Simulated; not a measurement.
# AlN (F-43m): V_Al-V_N, q = +2

Wanted: the geometry of V_Al-V_N at charge +2 in AlN (F-43m), and the states that it brings. We take a cell of 54 host atoms with 1 Al and 1 N taken out.

Method: plane-wave PAW DFT, r2SCAN; relaxation and single points of a defect supercell at fixed charge in a uniform background.

## (1) The structure

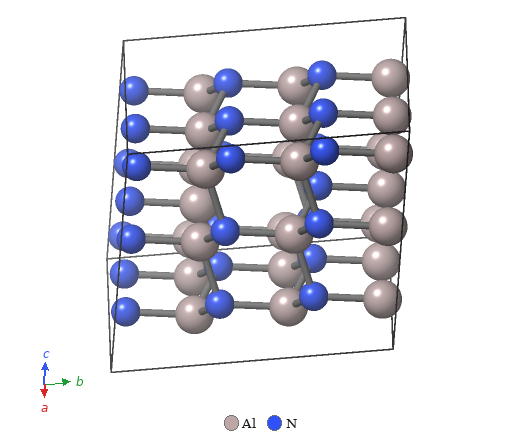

The starting structure, seen slightly off an axis (aluminium light grey, nitrogen blue).

The cell holds 52 atoms: 26 Al and 26 N. Cell: a = 9.269 Å, b = 9.269 Å, c = 9.269 Å, α = 60.0°, β = 60.0°, γ = 60.0°. It derives from AlN (space group F-43m). Nearest the centre at fractional (0.375, 0.542, 0.708): Al29 at 2.38 Å, N33 at 2.38 Å, Al45 at 2.38 Å, N18 at 2.38 Å, Al25 at 2.38 Å, N34 at 2.38 Å, N28 at 3.23 Å, Al32 at 3.23 Å. The cell carries charge +2.

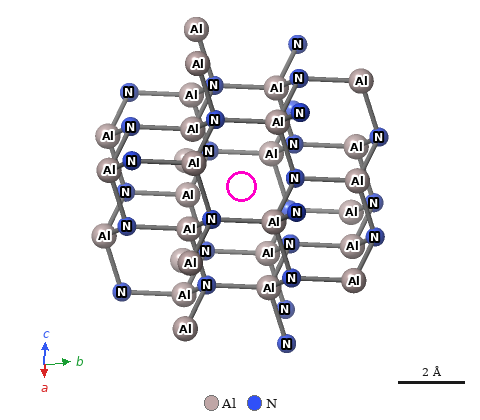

The atoms within 5 Å of the centre. A ring marks the centre wherever it is empty.

As a file:

```xyz
52
Lattice="0.0000 6.5542 6.5542 6.5542 0.0000 6.5542 6.5542 6.5542 0.0000" Properties=species:S:1:pos:R:3 pbc="T T T"
Al    0.0000    0.0000    0.0000
N     1.0924    1.0924    1.0924
Al    2.1847    2.1847    0.0000
N     3.2771    3.2771    1.0924
Al    4.3695    4.3695    0.0000
N     5.4618    5.4618    1.0924
Al    2.1847    0.0000    2.1847
N     3.2771    1.0924    3.2771
Al    4.3695    2.1847    2.1847
N     5.4618    3.2771    3.2771
Al    6.5542    4.3695    2.1847
N     7.6466    5.4618    3.2771
Al    4.3695    0.0000    4.3695
N     5.4618    1.0924    5.4618
Al    6.5542    2.1847    4.3695
N     7.6466    3.2771    5.4618
Al    8.7389    4.3695    4.3695
N     9.8313    5.4618    5.4618
Al    0.0000    2.1847    2.1847
N     1.0924    3.2771    3.2771
Al    2.1847    4.3695    2.1847
N     3.2771    5.4618    3.2771
Al    4.3695    6.5542    2.1847
N     5.4618    7.6466    3.2771
Al    2.1847    2.1847    4.3695
N     3.2771    3.2771    5.4618
Al    4.3695    4.3695    4.3695
N     5.4618    5.4618    5.4618
Al    6.5542    6.5542    4.3695
Al    4.3695    2.1847    6.5542
N     5.4618    3.2771    7.6466
Al    6.5542    4.3695    6.5542
N     7.6466    5.4618    7.6466
N     9.8313    7.6466    7.6466
Al    0.0000    4.3695    4.3695
N     1.0924    5.4618    5.4618
Al    2.1847    6.5542    4.3695
N     3.2771    7.6466    5.4618
Al    4.3695    8.7389    4.3695
N     5.4618    9.8313    5.4618
Al    2.1847    4.3695    6.5542
N     3.2771    5.4618    7.6466
Al    4.3695    6.5542    6.5542
N     5.4618    7.6466    7.6466
Al    6.5542    8.7389    6.5542
N     7.6466    9.8313    7.6466
Al    4.3695    4.3695    8.7389
N     5.4618    5.4618    9.8313
Al    6.5542    6.5542    8.7389
N     7.6466    7.6466    9.8313
Al    8.7389    8.7389    8.7389
N     9.8313    9.8313    9.8313
```

Screening for the image-charge correction: ε∞ = 4.64, ε0 = 8.51, computed on the host (DFPT, PBEsol, on the r2SCAN cell), and a cell off the functional's own equilibrium shifts the ionic part.

The cell's shortest repeat is 9.3 Å.

## (2) Relaxing the atoms, r2SCAN

Random displacements of about 0.05 Å break the site symmetry at the start, so that the relaxation can reach a distorted minimum if there is one. Forces are taken at one point at (¼, ¼, ¼). The cell holds 2 electrons fewer than the neutral one, with a uniform background that keeps it neutral on the whole.

qp2.relax/input.yaml reads:

```yaml
crystal:
  lattice:
    - [0.0, 2.18472995, 2.18472995]
    - [2.18472995, 0.0, 2.18472995]
    - [2.18472995, 2.18472995, 0.0]
  atoms:
    - { symbol: Al, position: [0.0, 0.0, 0.0] }
    - { symbol: "N", position: [0.25, 0.25, 0.25] }
  supercell: [3, 3, 3]
  defects: [{ vacancy: 34 }, { vacancy: 29 }]
total_charge: 2
basis:
  ecutwfc: 500
  xc_grid: 2
hamiltonian:
  xc: r2scan
  pseudopotentials: { kind: paw, paw: { folder: soft_1 } }
kpoints:
  mp_grid: { grid: [1, 1, 1], shift: [0.25, 0.25, 0.25] }
scf:
  occupations: { method: fixed }
  max_iter: 80
output:
  forces: true
  charged_corrections:
    epsilon: 4.64
    static_epsilon: 8.51
    defect_position: [0.375, 0.541667, 0.708333]
relax:
  f_tol: 0.02
  max_steps: 80
  random_displacement: { amplitude: 0.05, seed: 6719 }
checkpoint:
  write: "../qp2.relax.run"
  compress: false
  write_wavefunctions: true
  write_every: 100000
```

On the command line:

```bash
dft run input.yaml --threads 4 --pin off --max-ram 7536MiB --backend cpu --events-out ev --progress --plain --runs-dir out
```

Numbers of over 12 decimals in the logs are rounded to 6 here.

Log:

```text
[... repeated set-up lines and file paths are left out, and long positions are rounded to six places ...]
Engine: dft, aarch64-unknown-linux-gnu
Pseudopotentials: kind: paw
Pseudopotential: Al, paw, valence charge 3, recommended cutoff 500 eV (meta_gga), soft_1/Al.paw
Pseudopotential: N, paw, valence charge 5, recommended cutoff 500 eV (meta_gga), soft_1/N.paw
Functional definition: r2SCAN
  parameter k0 = 0.174
  parameter k1 = 0.065
  parameter a1 = 4.9479
  exchange = r2scan_x(k0 = k0, k1 = k1, a1 = a1)
  correlation = r2scan_c
Crystal: 52 atoms, lattice volume = 563.102 Å³
Basis set: ecut = 500 eV, 14331 PW (Γ), exchange–correlation on 144×144×144 points (8 copies of the dense FFT grid, shifted against one another)
Bands: 155, of which v1, the nominal top of the filled ones, is band 103 counted from 1 (102 counted from 0)
Symmetry: 1 space group operations
k-points: 1
Non-local potential: Al, projectors of the file, l = 0: 2, l = 1: 2, l = 2: 1
Non-local potential: N, projectors of the file, l = 0: 2, l = 1: 2, l = 2: 1
PAW form: soft (Blöchl's): semilocal exchange-correlation on the pseudo side does not see the compensation charge
PAW frozen core: Al, regenerated for the run's functional (the file was generated under x = pbe(κ = 0.804, μ = 0.219515), c = pbe(β = 0.066725))
PAW frozen core: N, regenerated for the run's functional (the file was generated under x = pbe(κ = 0.804, μ = 0.219515), c = pbe(β = 0.066725))
PAW one-centre angular grid: Al, 302 points (default); XC on 160 Gauss nodes
PAW one-centre angular grid: N, 302 points (default); XC on 160 Gauss nodes
Initial density: superposition of atomic densities (chi_scale 0.1, normalization cell, long waves kept (reshape's long-wave potential 0.13 eV rms))
Initial wavefunctions: pseudopotential atomic-orbital guess
Functional: x = r2scan, c = r2scan; τ floored in thin density (d = 2e-4 eV/Å³)
SCF iter   1: F=—  HF=-24176.350787 eV  |F-HF|=—  |Δ(HF+E_count)|=         —  Δρ=1.45e-1  dr2=1.55e2  dr2_τ=1.50e1  ethr=3.10e-3  ⟨swp⟩=5.0  Hψ=509  notcnv=0  defer=50
preconditioner: auto → Resta (q_TF=auto, 2.307 Å⁻¹)  ε∞=3.3  [insulator: Δε(μ)=0.263 eV  Ē_g=14.936 eV  n_scr=112 (ndim 8)  ℏωp=22.5 eV  f_vac=0.000  ε∞_Penn≈3.3]
SCF iter   2: F=—  HF=-24140.388342 eV  |F-HF|=—  |Δ(HF+E_count)|=    3.60e1  Δρ=7.28e-2  dr2=4.63e1  dr2_τ=5.34e0  ethr=3.10e-3  ⟨swp⟩=4.0  Hψ=313  notcnv=0  defer=50
SCF iter   3: F=—  HF=-24146.412532 eV  |F-HF|=—  |Δ(HF+E_count)|=    6.02e0  Δρ=6.22e-2  dr2=3.05e1  dr2_τ=3.40e0  ethr=3.10e-3  ⟨swp⟩=3.0  Hψ=352  notcnv=0  defer=50
SCF iter   4: F=—  HF=-24141.492848 eV  |F-HF|=—  |Δ(HF+E_count)|=    4.92e0  Δρ=3.43e-2  dr2=9.91e0  dr2_τ=2.50e-1  ethr=3.10e-3  ⟨swp⟩=2.0  Hψ=268  notcnv=0  defer=50
SCF iter   5: F=—  HF=-24143.547219 eV  |F-HF|=—  |Δ(HF+E_count)|=    2.05e0  Δρ=5.68e-2  dr2=4.38e1  dr2_τ=1.10e0  ethr=3.10e-3  ⟨swp⟩=3.0  Hψ=245  notcnv=0  defer=50  recentre
SCF iter   6: F=—  HF=-24140.406742 eV  |F-HF|=—  |Δ(HF+E_count)|=    3.14e0  Δρ=1.07e-2  dr2=9.85e-1  dr2_τ=4.83e-2  ethr=3.10e-3  ⟨swp⟩=2.0  Hψ=168  notcnv=0  defer=50
SCF iter   7: F=—  HF=-24140.377272 eV  |F-HF|=—  |Δ(HF+E_count)|=   2.95e-2  Δρ=1.07e-2  dr2=9.91e-1  dr2_τ=3.08e-2  ethr=4.78e-4  ⟨swp⟩=3.0  Hψ=195  notcnv=0  defer=50
SCF iter   8: F=—  HF=-24140.401339 eV  |F-HF|=—  |Δ(HF+E_count)|=   2.41e-2  Δρ=2.55e-2  dr2=6.76e0  dr2_τ=2.48e-1  ethr=4.78e-4  ⟨swp⟩=2.0  Hψ=110  notcnv=0  defer=50  recentre
SCF iter   9: F=—  HF=-24140.366632 eV  |F-HF|=—  |Δ(HF+E_count)|=   3.47e-2  Δρ=8.90e-3  dr2=8.27e-1  dr2_τ=2.95e-2  ethr=4.78e-4  ⟨swp⟩=2.0  Hψ=109  notcnv=0  defer=49
SCF iter  10: F=—  HF=-24140.351952 eV  |F-HF|=—  |Δ(HF+E_count)|=   1.47e-2  Δρ=8.27e-3  dr2=7.55e-1  dr2_τ=2.47e-2  ethr=4.02e-4  ⟨swp⟩=2.0  Hψ=108  notcnv=0  defer=48
SCF iter  11: F=—  HF=-24140.313564 eV  |F-HF|=—  |Δ(HF+E_count)|=   3.84e-2  Δρ=6.57e-3  dr2=4.56e-1  dr2_τ=1.15e-2  ethr=3.66e-4  ⟨swp⟩=1.0  Hψ=107  notcnv=0  defer=48
SCF iter  12: F=—  HF=-24140.294983 eV  |F-HF|=—  |Δ(HF+E_count)|=   1.86e-2  Δρ=3.45e-3  dr2=1.11e-1  dr2_τ=3.04e-3  ethr=2.21e-4  ⟨swp⟩=1.0  Hψ=163  notcnv=0  defer=48
SCF iter  13: F=—  HF=-24140.292459 eV  |F-HF|=—  |Δ(HF+E_count)|=   2.52e-3  Δρ=7.19e-3  dr2=5.29e-1  dr2_τ=1.50e-2  ethr=5.39e-5  ⟨swp⟩=2.0  Hψ=108  notcnv=0  defer=48  recentre
SCF iter  14: F=—  HF=-24140.300548 eV  |F-HF|=—  |Δ(HF+E_count)|=   8.09e-3  Δρ=5.00e-3  dr2=2.46e-1  dr2_τ=6.73e-3  ethr=5.39e-5  ⟨swp⟩=2.0  Hψ=108  notcnv=0  defer=48
SCF iter  15: F=—  HF=-24140.293957 eV  |F-HF|=—  |Δ(HF+E_count)|=   6.59e-3  Δρ=3.92e-3  dr2=1.57e-1  dr2_τ=3.93e-3  ethr=5.39e-5  ⟨swp⟩=1.0  Hψ=107  notcnv=0  defer=48
SCF iter  16: F=—  HF=-24140.290811 eV  |F-HF|=—  |Δ(HF+E_count)|=   3.15e-3  Δρ=2.53e-3  dr2=6.72e-2  dr2_τ=1.78e-3  ethr=5.39e-5  ⟨swp⟩=1.0  Hψ=107  notcnv=0  defer=48
SCF iter  17: F=—  HF=-24140.289276 eV  |F-HF|=—  |Δ(HF+E_count)|=   1.53e-3  Δρ=1.05e-3  dr2=1.14e-2  dr2_τ=3.24e-4  ethr=3.26e-5  ⟨swp⟩=1.0  Hψ=107  notcnv=0  defer=48
SCF iter  18: F=—  HF=-24140.289032 eV  |F-HF|=—  |Δ(HF+E_count)|=   2.44e-4  Δρ=1.50e-4  dr2=1.22e-4  dr2_τ=6.79e-6  ethr=5.55e-6  ⟨swp⟩=1.0  Hψ=107  notcnv=0  defer=48
SCF iter  19: F=—  HF=-24140.288881 eV  |F-HF|=—  |Δ(HF+E_count)|=   1.51e-4  Δρ=9.78e-4  dr2=9.61e-3  dr2_τ=2.86e-4  ethr=5.92e-8  ⟨swp⟩=2.0  Hψ=200  notcnv=0  defer=48
SCF iter  20: F=—  HF=-24140.288802 eV  |F-HF|=—  |Δ(HF+E_count)|=   7.83e-5  Δρ=4.92e-4  dr2=2.37e-3  dr2_τ=7.17e-5  ethr=5.92e-8  ⟨swp⟩=2.0  Hψ=192  notcnv=0  defer=48
SCF iter  21: F=—  HF=-24140.288776 eV  |F-HF|=—  |Δ(HF+E_count)|=   2.64e-5  Δρ=1.75e-4  dr2=3.11e-4  dr2_τ=2.34e-6  ethr=5.92e-8  ⟨swp⟩=1.0  Hψ=107  notcnv=0  defer=48
SCF iter  22: F=—  HF=-24140.288774 eV  |F-HF|=—  |Δ(HF+E_count)|=   1.59e-6  Δρ=1.34e-4  dr2=1.91e-4  dr2_τ=7.26e-6  ethr=5.92e-8  ⟨swp⟩=1.0  Hψ=107  notcnv=0  defer=48
SCF iter  23: F=-24140.288771 eV  HF=-24140.288772 eV  |F-HF|=9.23e-7  |Δ(HF+E_count)|=   2.10e-6  Δρ=1.38e-5  dr2=1.45e-6  dr2_τ=1.71e-6  ethr=4.85e-9  ⟨swp⟩=2.0  Hψ=361  notcnv=0
SCF 1 converged in 23 iterations: F = -24140.288771 eV  dr2 = 1.45e-6
  greatest PAW one-centre occupation: 0.811 electrons in one spin orbital (limit 2), on the N atom at site 33 (counted from 0), in its partial waves of l = 0
relax step   1: F+E_penalty+E_count = -24140.28877118 eV  Δ(F+E_penalty+E_count) = +0.000e0 eV  max|allowed force component| = 2.159e0 eV/Å  Δτ_max = 0.0000 Å  (23 SCF iters, dr2 threshold 1.00e-5 eV, accepted)
[... the SCF cycles and remarks between the steps are left out from here to the last step ...]
relax step   2: F+E_penalty+E_count = -24142.77952602 eV  Δ(F+E_penalty+E_count) = -2.491e0 eV  max|allowed force component| = 1.745e0 eV/Å  Δτ_max = 0.1972 Å  (16 SCF iters, dr2 threshold 1.00e-4 eV, accepted)
relax step   3: F+E_penalty+E_count = -24143.87400324 eV  Δ(F+E_penalty+E_count) = -1.094e0 eV  max|allowed force component| = 8.689e-1 eV/Å  Δτ_max = 0.2000 Å  (14 SCF iters, dr2 threshold 1.00e-4 eV, accepted)
relax step   4: F+E_penalty+E_count = -24144.04680766 eV  Δ(F+E_penalty+E_count) = -1.728e-1 eV  max|allowed force component| = 3.232e-1 eV/Å  Δτ_max = 0.0622 Å  (11 SCF iters, dr2 threshold 1.00e-4 eV, accepted)
relax step   5: F+E_penalty+E_count = -24144.08180606 eV  Δ(F+E_penalty+E_count) = -3.500e-2 eV  max|allowed force component| = 3.919e-2 eV/Å  Δτ_max = 0.0149 Å  (10 SCF iters, dr2 threshold 1.45e-5 eV, accepted)
SCF iter   1: F=—  HF=-24144.082702 eV  |F-HF|=—  |Δ(HF+E_count)|=         —  Δρ=7.64e-4  dr2=5.51e-3  dr2_τ=1.18e-3  ethr=1.53e-5  ⟨swp⟩=5.0  Hψ=283  notcnv=0  defer=50
SCF iter   2: F=—  HF=-24144.090823 eV  |F-HF|=—  |Δ(HF+E_count)|=   8.12e-3  Δρ=6.43e-3  dr2=4.01e-1  dr2_τ=1.55e-2  ethr=2.68e-6  ⟨swp⟩=2.0  Hψ=244  notcnv=0  defer=48  recentre
SCF iter   3: F=—  HF=-24144.082669 eV  |F-HF|=—  |Δ(HF+E_count)|=   8.15e-3  Δρ=9.18e-4  dr2=8.32e-3  dr2_τ=3.43e-4  ethr=2.68e-6  ⟨swp⟩=2.0  Hψ=192  notcnv=0  defer=44
SCF iter   4: F=—  HF=-24144.082573 eV  |F-HF|=—  |Δ(HF+E_count)|=   9.67e-5  Δρ=5.94e-4  dr2=3.36e-3  dr2_τ=1.67e-4  ethr=2.68e-6  ⟨swp⟩=1.0  Hψ=111  notcnv=0  defer=44
SCF iter   5: F=—  HF=-24144.082457 eV  |F-HF|=—  |Δ(HF+E_count)|=   1.16e-4  Δρ=2.10e-4  dr2=4.13e-4  dr2_τ=2.17e-6  ethr=1.63e-6  ⟨swp⟩=1.0  Hψ=111  notcnv=0  defer=44
SCF iter   6: F=—  HF=-24144.082449 eV  |F-HF|=—  |Δ(HF+E_count)|=   7.74e-6  Δρ=3.56e-5  dr2=8.32e-6  dr2_τ=5.10e-7  ethr=2.01e-7  ⟨swp⟩=1.0  Hψ=111  notcnv=0  defer=44
SCF iter   7: F=—  HF=-24144.082242 eV  |F-HF|=—  |Δ(HF+E_count)|=   2.07e-4  Δρ=1.42e-5  dr2=1.67e-6  dr2_τ=4.22e-8  ethr=4.04e-9  ⟨swp⟩=2.0  Hψ=188  notcnv=0  defer=44
SCF iter   8: F=—  HF=-24144.082242 eV  |F-HF|=—  |Δ(HF+E_count)|=   3.57e-8  Δρ=9.11e-6  dr2=7.69e-7  dr2_τ=4.36e-8  ethr=8.12e-10  ⟨swp⟩=2.0  Hψ=179  notcnv=0  defer=44
SCF iter   9: F=-24144.082242 eV  HF=-24144.082242 eV  |F-HF|=1.27e-9  |Δ(HF+E_count)|=   1.85e-9  Δρ=1.88e-6  dr2=2.44e-8  dr2_τ=8.83e-10  ethr=4.85e-11  ⟨swp⟩=3.0  Hψ=471  notcnv=0
SCF 6 converged in 9 iterations: F = -24144.082242 eV  dr2 = 2.44e-8
relax step   6: F+E_penalty+E_count = -24144.08224205 eV  Δ(F+E_penalty+E_count) = -4.360e-4 eV  max|allowed force component| = 1.066e-2 eV/Å  Δτ_max = 0.0031 Å  (9 SCF iters, accepted)
NSCF: frozen V_eff on 1 k-points
the band table was solved once a step of the walk had ended and its energy, with any forces and stress, was formed, with the checks that follow a solve (941 applications of the Hamiltonian). They found nothing against the state; [...]
iter 1 solved again at ethr=1.19e-11 eV; its pass at ethr=3.10e-3 eV (dr2=2.46e-8 eV) is discarded
SCF iter   1: F=—  HF=-24144.082242 eV  |F-HF|=—  |Δ(HF+E_count)|=         —  Δρ=1.88e-6  dr2=2.44e-8  dr2_τ=8.85e-10  ethr=1.19e-11  ⟨swp⟩=1.0  Hψ=433  notcnv=0
SCF iter   2: F=—  HF=-24144.082242 eV  |F-HF|=—  |Δ(HF+E_count)|=   4.94e-9  Δρ=3.40e-6  dr2=1.13e-7  dr2_τ=3.92e-9  ethr=1.19e-11  ⟨swp⟩=3.0  Hψ=277  notcnv=0  recentre
SCF iter   3: F=—  HF=-24144.082242 eV  |F-HF|=—  |Δ(HF+E_count)|=   1.34e-8  Δρ=9.15e-6  dr2=8.25e-7  dr2_τ=2.96e-8  ethr=1.19e-11  ⟨swp⟩=2.0  Hψ=190  notcnv=0
SCF iter   4: F=—  HF=-24144.082242 eV  |F-HF|=—  |Δ(HF+E_count)|=   3.42e-9  Δρ=6.51e-6  dr2=4.10e-7  dr2_τ=1.72e-8  ethr=1.19e-11  ⟨swp⟩=2.0  Hψ=191  notcnv=0
SCF iter   5: F=-24144.082242 eV  HF=-24144.082242 eV  |F-HF|=1.66e-9  |Δ(HF+E_count)|=   8.86e-9  Δρ=5.53e-7  dr2=3.05e-9  dr2_τ=3.65e-10  ethr=1.19e-11  ⟨swp⟩=2.0  Hψ=346  notcnv=0
SCF 7 converged in 5 iterations: F = -24144.082242 eV  dr2 = 3.05e-9
NSCF: frozen V_eff on 1 k-points
the band table was solved once a step of the walk had ended and its energy, with any forces and stress, was formed, with the checks that follow a solve (631 applications of the Hamiltonian). They found nothing against the state; [...]
SCF converged after 5 iterations
Free energy (F): -24144.082242 eV
Harris-Foulkes:  -24144.082242 eV  (|F-HF|=1.66e-9)
Internal energy: -24144.082242 eV  (E = F + TS)
E sigma→0 (E₀):  -24144.082242 eV
Fermi energy:    7.038303 eV
--- Per-component energies (eV) ---
  E_band       = 197.104433
  E_kinetic    = 4073.582897
  E_local      = -6116.374822  (includes V_loc(G=0)·N_el)
  E_nonlocal   = 1134.723888
  E_hartree    = 2306.099325
  E_xc         = -2479.233642
  E_vxc        = -3031.187498  (∫ρ·V_xc dr)
  E_paw        = -15728.606267  (= ΣΔE_a)
  E_vpaw       = -638.433646  (= ΣTr[D̂ρ^β])
  E_aug_tail   = -0.000175  (compensation charges beyond the density's cutoff)
  E_vtau       = 162.594051  (kinetic-family band-sum trace: ∫τ·v_τ [+ j·A + Jᵃ·Aᵃ] dr)
  E_ewald      = -7331.941949
  E_core_change = -2.331495  (= ΣΔE_core)
  E_smearing   = -0.000000  (= −TS)
  E_closure    = -0.000000  (closes the sum)
  E_deformation_potential = 33.121952  (in the stress; not in F)
  Σ components = -24144.082242   (vs F -24144.082242, Δ=0.00e0)
--- Forces (eV/Å), atoms counted from 1 ---
  atom   1  Al    -0.00463861    -0.00574001     0.00387190
  atom   2  N      0.00163037     0.00046541     0.00503840
  [... 10 atoms left out ...]
  atom  13  Al    -0.00055922     0.00806893    -0.00130777
  [... 4 atoms left out ...]
  atom  18  N     -0.00309026     0.00334386    -0.00805930
  [... 6 atoms left out ...]
  atom  25  Al    -0.00725729    -0.00439538     0.00789056
  [... 3 atoms left out ...]
  atom  29  Al     0.00471752     0.00791575     0.00374288
  atom  30  Al    -0.00623466     0.00401690     0.00653369
  [... 2 atoms left out ...]
  atom  33  N     -0.00230046     0.00400567    -0.00589895
  atom  34  N      0.00125089     0.00402888    -0.00880957
  [... 10 atoms left out ...]
  atom  45  Al     0.00164203    -0.00304155    -0.00737818
  [... 3 atoms left out ...]
  atom  49  Al    -0.00062110     0.00047513    -0.00643127
  [... 1 atom left out ...]
  atom  51  Al    -0.00280330     0.00028097    -0.00899377
  [... 1 atom left out ...]
  max |Σ_I F_I| component: 1.93e-2 eV/Å
--- Charged-cell corrections in eV (Makov–Payne, q = +2.000 e, ε = 8.510) ---
  F (periodic)     = -24144.082242  (uncorrected; the corrections below are reported, never added to it)
  E_corr1          = +1.183667  (monopole, q²α_M/2εL)
  F Makov-Payne    = -24142.898575  (F + E_corr1; no measured alignment; for a localised charge, not one spread in a band: unchecked)
  no potential alignment in this run, which stands beside a crystal: run the host's input off dft write-host-input, and read the two finished runs by dft place-levels (neither reads a slab, a wire or a sheet, whose cell leaves a vacuum)
--- Band table (eV) ---
  k-point 0: bands = ["-9.4110", "-8.7495", "-8.4896", "-8.3272", [... 147 left out ...] "17.5322", "17.6135", "17.6618", "17.6761"]
--- Relaxed structure (6 steps of the walk, 6 accepted, 0 SCFs on fresh bases) ---
  F+E_penalty+E_count = -24144.08224205 eV   max|allowed force component| = 1.066e-2 eV/Å
  atoms:
    - { symbol: Al, position: [0.000321, -0.001543, 0.000173] }
    - { symbol: N, position: [0.082890, 0.083481, 0.083278] }
    [... 10 atoms left out ...]
    - { symbol: Al, position: [-0.001244, 0.667219, 0.003064] }
    [... 4 atoms left out ...]
    - { symbol: N, position: [0.042364, 0.759455, 0.763177] }
    [... 6 atoms left out ...]
    - { symbol: Al, position: [0.317925, 0.318738, 0.046407] }
    [... 3 atoms left out ...]
    - { symbol: Al, position: [0.317161, 0.318939, 0.650124] }
    - { symbol: Al, position: [0.333234, 0.669626, -0.002094] }
    [... 2 atoms left out ...]
    - { symbol: N, position: [0.425940, 0.755337, 0.397228] }
    - { symbol: N, position: [0.430360, 0.756540, 0.756226] }
    [... 10 atoms left out ...]
    - { symbol: Al, position: [0.710402, 0.321070, 0.650988] }
    [... 3 atoms left out ...]
    - { symbol: Al, position: [0.667404, 0.667166, 0.337323] }
    [... 1 atom left out ...]
    - { symbol: Al, position: [0.667966, 0.667745, 0.662035] }
    [... 1 atom left out ...]
```

It took 75 s on 4 threads of Arm Neoverse V1, shared host; peak memory 1.1 GiB; 4.8 min of CPU time.

(Continued in part 2 of 2.)

[Logs are printed without paths, hosts, clocks, repeated set-up lines and the standing remarks that a program may print on its own settings, such as how far it seeks lower states.]

[Hosts, paths, dates, database ids (printed as entryN), source tags and the programs' standing remarks are cut or masked in the printed files.]

[A defect's name tells the site on which it was built; relaxed atoms can leave that site.]

[For some hosts the program warned that the k-mesh of the response run may be too coarse for force constants and the static dielectric constant; such warnings are not shown here.]
